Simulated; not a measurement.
## ScAgSb: single-point calculation

System: ScAgSb (P6₃/mmc, 6 atoms in the cell).
Method: DFT, PBE, plane waves, PAW, no spin polarisation.

The structure derives from an entry of the Crystallography Open Database. Figures and captions count atoms from 1; the log counts them from 0 in places.

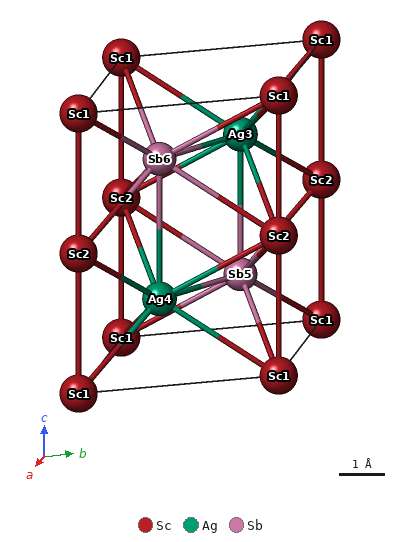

The structure (ball-and-stick view of the cell of the calculation, seen slightly off an axis; atoms are numbered from 1 in the order of the input). An atom can appear more than once, as a periodic image. Near neighbours in the periodic cell (some may lie outside the picture): Sc has 6 Ag at 3.21 Å, 6 Sb at 3.21 Å and 2 Sc at 3.29 Å; Ag has 5 Sb at 2.75 to 3.29 Å and 6 Sc at 3.21 Å; Sb has 5 Ag at 2.75 to 3.29 Å and 6 Sc at 3.21 Å.

## The input
```yaml
crystal:
  lattice:
    - [4.7683689107, 0.0, 0.0]
    - [-2.3841844553, 4.1295286113, 0.0]
    - [0.0, 0.0, 6.57862637]
  atoms:
    - { symbol: Sc, position: [0.0, 0.0, 0.0] }
    - { symbol: Sc, position: [0.0, 0.0, 0.5] }
    - { symbol: Ag, position: [0.3333333333, 0.6666666667, 0.75] }
    - { symbol: Ag, position: [0.6666666667, 0.3333333333, 0.25] }
    - { symbol: Sb, position: [0.3333333333, 0.6666666667, 0.25] }
    - { symbol: Sb, position: [0.6666666667, 0.3333333333, 0.75] }
basis:
  ecutwfc: 420
kpoints:
  mp_grid: { grid: [9, 9, 6] }
hamiltonian:
  xc: pbe
scf:
  occupations: { method: gaussian, width: 0.05 }
  convergence: { dr2_threshold: 1.0e-08 }
output:
  forces: true
  eigenvalues: true
  stress: true
```

Run on 8 threads of Arm Neoverse V2, 24 GiB of memory available, shared host.

Launched with:
```bash
dft run input.yaml --threads 8 --pin off --max-ram 14336MiB --backend cpu --events-out ev --progress --plain --runs-dir out
```

## The program's output
```
Warning: output.stress: scf.convergence.dr2_threshold = 1e-8 eV is looser than the 6e-10 eV advised for a printed stress (1e-10 eV for each atom of the cell: 6). What an SCF threshold leaves in a stress goes as its square root, and in the free energy as the threshold itself, and one threshold admits the most on a small cell: of the crystals measured, under no hybrid functional and no lock of the moments, on runs that ended without the residual-converged pass, on stresses that held no estimate of that error, the worst erred by over 100 MPa in a component at 1e-7 eV an atom and by under 5 at 1e-10. Set scf.convergence.dr2_threshold to 6e-10 eV or tighter. The threshold is an SCF's pass mark: one that does not reach it within its budget of iterations ends unconverged, or closes short of it on a stop that the run arms, and scf.convergence.dr2_threshold's page says what that costs each kind of run
Engine: dft, aarch64-unknown-linux-gnu
Pseudopotentials: kind: paw
Pseudopotential: Sc, paw, valence charge 11, recommended cutoff 420 eV (normal), Sc.paw
Pseudopotential: Ag, paw, valence charge 19, recommended cutoff 420 eV (normal), Ag.paw
Pseudopotential: Sb, paw, valence charge 15, recommended cutoff 420 eV (normal), Sb.paw
Functional definition: PBE
  parameter kappa = 0.804
  parameter beta = 0.06672455060314922
  exchange = pbe_x(kappa = kappa, mu = beta*pi^2/3)
  correlation = pbe_c(beta = beta)
Crystal: 6 atoms, lattice volume = 129.540 Å³
Basis set: ecut = 420 eV, 2523 PW (Γ), exchange–correlation on 64×64×90 points (8 copies of the dense FFT grid, shifted against one another)
Bands: 54, of which v1, the nominal top of the filled ones, is band 45 counted from 1 (44 counted from 0)
Symmetry: 24 space group operations
Space group: P63/mmc (ITA 194), of the structure as read, at distance tolerance 5.1e-5 Å
k-points: 48 of 486
Non-local potential: Sc, projectors of the file, l = 0: 3, l = 1: 2, l = 2: 3, l = 3: 1
Non-local potential: Ag, projectors of the file, l = 0: 3, l = 1: 2, l = 2: 2, l = 3: 1
Non-local potential: Sb, projectors of the file, l = 0: 2, l = 1: 2, l = 2: 2, l = 3: 2
PAW form: soft (Blöchl's): semilocal exchange-correlation on the pseudo side does not see the compensation charge
PAW one-centre angular grid: Sc, 590 points (default); XC on 64 Gauss nodes
PAW one-centre angular grid: Ag, 590 points (default); XC on 64 Gauss nodes
PAW one-centre angular grid: Sb, 590 points (default); XC on 64 Gauss nodes
Initial density: superposition of atomic densities (neutral atoms: chi_scale 0, normalization atom), corrected by the library's trained network
Initial wavefunctions: pseudopotential atomic-orbital guess
Functional: x = pbe(κ = 0.804, μ = 0.2195149727645171), c = pbe(β = 0.06672455060314922)
SCF iter   1: F=—  HF=-32424.366019 eV  |F-HF|=—  |Δ(HF+E_count)|=         —  Δρ=6.09e-3  dr2=4.67e-2  ethr=1.77e-3  ⟨swp⟩=6.1  Hψ=8907  notcnv=0
preconditioner: auto → Kerker (q_TF=auto, 2.568 Å⁻¹)  [metal: Δε(μ)=0.019 eV  Ē_g=6.365 eV  σ=0.050 eV  W_gap=0.21  n_scr=34 (ndim 8)  ℏωp=20.1 eV  f_vac=0.000  D(μ)=3.65/eV (n_scr^D=22)]
SCF iter   2: F=—  HF=-32424.359651 eV  |F-HF|=—  |Δ(HF+E_count)|=   6.37e-3  Δρ=3.35e-3  dr2=1.66e-2  ethr=5.19e-5  ⟨swp⟩=2.0  Hψ=3559  notcnv=0
SCF iter   3: F=—  HF=-32424.356507 eV  |F-HF|=—  |Δ(HF+E_count)|=   3.14e-3  Δρ=6.60e-4  dr2=1.02e-3  ethr=1.85e-5  ⟨swp⟩=2.2  Hψ=3228  notcnv=0
SCF iter   4: F=—  HF=-32424.356312 eV  |F-HF|=—  |Δ(HF+E_count)|=   1.95e-4  Δρ=2.47e-4  dr2=9.09e-5  ethr=1.14e-6  ⟨swp⟩=2.0  Hψ=3316  notcnv=0
SCF iter   5: F=—  HF=-32424.356313 eV  |F-HF|=—  |Δ(HF+E_count)|=   3.21e-7  Δρ=7.01e-5  dr2=6.66e-6  ethr=1.01e-7  ⟨swp⟩=2.0  Hψ=3344  notcnv=0
SCF iter   6: F=—  HF=-32424.356315 eV  |F-HF|=—  |Δ(HF+E_count)|=   2.51e-6  Δρ=1.62e-5  dr2=4.96e-7  ethr=7.40e-9  ⟨swp⟩=2.0  Hψ=3438  notcnv=0  defer=8
SCF iter   7: F=—  HF=-32424.356315 eV  |F-HF|=—  |Δ(HF+E_count)|=   3.06e-8  Δρ=4.69e-6  dr2=3.43e-8  ethr=5.51e-10  ⟨swp⟩=2.0  Hψ=3405  notcnv=0  defer=8
SCF iter   8: F=-32424.356315 eV  HF=-32424.356315 eV  |F-HF|=6.33e-10  |Δ(HF+E_count)|=   4.66e-9  Δρ=1.53e-6  dr2=2.22e-9  ethr=1.11e-11  ⟨swp⟩=9.1  Hψ=9610  notcnv=0
SCF 1 converged in 8 iterations: F = -32424.356315 eV  dr2 = 2.22e-9
  greatest PAW one-centre occupation: 1.000 electrons in one spin orbital (limit 2), on the Ag atom at site 3 (counted from 0), in its partial waves of l = 0
SCF converged after 8 iterations
Free energy (F): -32424.356315 eV
Harris-Foulkes:  -32424.356315 eV  (|F-HF|=6.33e-10)
Internal energy: -32424.351564 eV  (E = F + TS)
E sigma→0 (E₀):  -32424.353940 eV
Entropy (-TS):   -0.004751 eV (-0.792 meV/atom)
Fermi energy:    13.706011 eV
--- Per-component energies (eV) ---
  E_band       = -1137.629505
  E_kinetic    = 1993.728486
  E_local      = -9799.159604  (includes V_loc(G=0)·N_el)
  E_nonlocal   = 1052.391266
  E_hartree    = 4294.973739
  E_xc         = -857.955243
  E_vxc        = -924.528211  (∫ρ·V_xc dr)
  E_paw        = -18868.959152  (= ΣΔE_a)
  E_vpaw       = -2050.007460  (= ΣTr[D̂ρ^β])
  E_aug_tail   = 0.000645  (compensation charges beyond the density's cutoff)
  E_ewald      = -10239.371702
  E_smearing   = -0.004751  (= −TS)
  E_closure    = 0.000000  (closes the sum)
  Σ components = -32424.356315   (vs F -32424.356315, Δ=0.00e0)
--- Forces (eV/Å), atoms counted from 1 ---
  atom   1  Sc    -0.00000000    -0.00000000     0.00000000
  atom   2  Sc    -0.00000000    -0.00000000    -0.00000000
  atom   3  Ag    -0.00000000    -0.00000000     0.00000000
  atom   4  Ag     0.00000000     0.00000000     0.00000000
  atom   5  Sb    -0.00000000    -0.00000000     0.00000000
  atom   6  Sb     0.00000000     0.00000000     0.00000000
  max |Σ_I F_I| component: 4.63e-18 eV/Å
--- Stress (GPa, compression-positive) ---
       -0.001149      -0.000000       0.000000
        0.000000      -0.001149       0.000000
        0.000000       0.000000      -0.000126
  P = ⅓ Tr σ = -0.0008 GPa (-0.008 kbar)
--- Band table (eV; the first three rows and the last of 48) ---
  k-point 0: bands = ["-79.2066", "-79.2066", "-42.7325", "-42.7325", "-42.7324", "-42.7324", "-42.5874", "-42.5867", "-36.6070", "-36.5891", "-15.5805", "-15.5805", "-15.5574", "-15.5574", "-15.5444", "-15.5444", "-15.5294", "-15.5294", "-15.5222", "-15.5146", "-15.2668", "-15.2668", "-15.2484", "-15.2484", "-15.2204", "-15.0308", "2.3377", "3.6883", "7.4468", "7.4468", "7.6214", "7.6214", "8.1964", "8.1964", "8.3575", "8.4904", "8.5265", "8.5265", "9.2346", "11.4280", "11.4280", "13.0220", "13.1861", "13.5343", "13.5343", "13.6647", "13.7717", "13.7717", "14.5883", "14.5883", "14.7864", "15.6502", "15.6502", "16.0786"]
  k-point 1: bands = ["-79.2066", "-79.2066", "-42.7325", "-42.7325", "-42.7324", "-42.7324", "-42.5873", "-42.5868", "-36.6058", "-36.5903", "-15.5796", "-15.5796", "-15.5609", "-15.5609", "-15.5414", "-15.5414", "-15.5296", "-15.5296", "-15.5214", "-15.5149", "-15.2656", "-15.2656", "-15.2497", "-15.2497", "-15.2082", "-15.0439", "2.4132", "3.5797", "7.4527", "7.4527", "7.6007", "7.6007", "8.2236", "8.2236", "8.2450", "8.3117", "8.5050", "8.5050", "9.7345", "11.5336", "11.5336", "12.9293", "13.2365", "13.2456", "13.4095", "13.4095", "13.6011", "13.6011", "14.8599", "14.8599", "15.2891", "15.2891", "15.5571", "16.5840"]
  k-point 2: bands = ["-79.2066", "-79.2066", "-42.7325", "-42.7325", "-42.7324", "-42.7324", "-42.5872", "-42.5869", "-36.6026", "-36.5936", "-15.5770", "-15.5770", "-15.5670", "-15.5670", "-15.5367", "-15.5367", "-15.5307", "-15.5307", "-15.5194", "-15.5158", "-15.2624", "-15.2624", "-15.2532", "-15.2532", "-15.1744", "-15.0794", "2.6284", "3.2981", "7.4720", "7.4720", "7.5542", "7.5542", "8.0625", "8.1958", "8.2903", "8.2903", "8.4480", "8.4480", "10.5840", "11.8331", "11.8331", "12.2043", "12.8329", "12.8329", "13.3540", "13.3990", "13.7996", "13.7996", "14.5537", "14.5537", "15.6581", "15.6581", "16.2431", "16.5358"]
  k-point 47: bands = ["-79.2066", "-79.2066", "-42.7326", "-42.7326", "-42.7325", "-42.7325", "-42.5870", "-42.5870", "-36.5979", "-36.5979", "-15.5652", "-15.5652", "-15.5615", "-15.5615", "-15.5454", "-15.5454", "-15.5300", "-15.5300", "-15.5129", "-15.5129", "-15.2812", "-15.2812", "-15.2651", "-15.2651", "-15.1188", "-15.1188", "3.6680", "3.6680", "7.6574", "7.6574", "7.9710", "7.9710", "8.0977", "8.0977", "8.1500", "8.1500", "8.5785", "8.5785", "8.9924", "8.9924", "9.6230", "9.6230", "12.6592", "12.6592", "13.9967", "13.9967", "14.5721", "14.5721", "15.2087", "15.2087", "15.2263", "15.2263", "16.5646", "16.5646"]
```

## Summary

```tsv
quantity	value
outcome	converged
space group (tolerance 0.01 Å)	P6₃/mmc (194)
electrons treated	90
free energy	−32424.3563 eV
Fermi energy	13.706 eV
gap on the k-point mesh	none (metallic)
pressure	0.00 GPa
largest force (length of the vector)	under 0.001 eV/Å
wall time	2.6 s (CPU time 19 s)
peak memory	0.76 GiB
```

## Remarks

Settings chosen away from the usual ones: scf.convergence.dr2_threshold set to 1e-08. Warnings of the run: the SCF threshold is looser than advised for the printed stress.
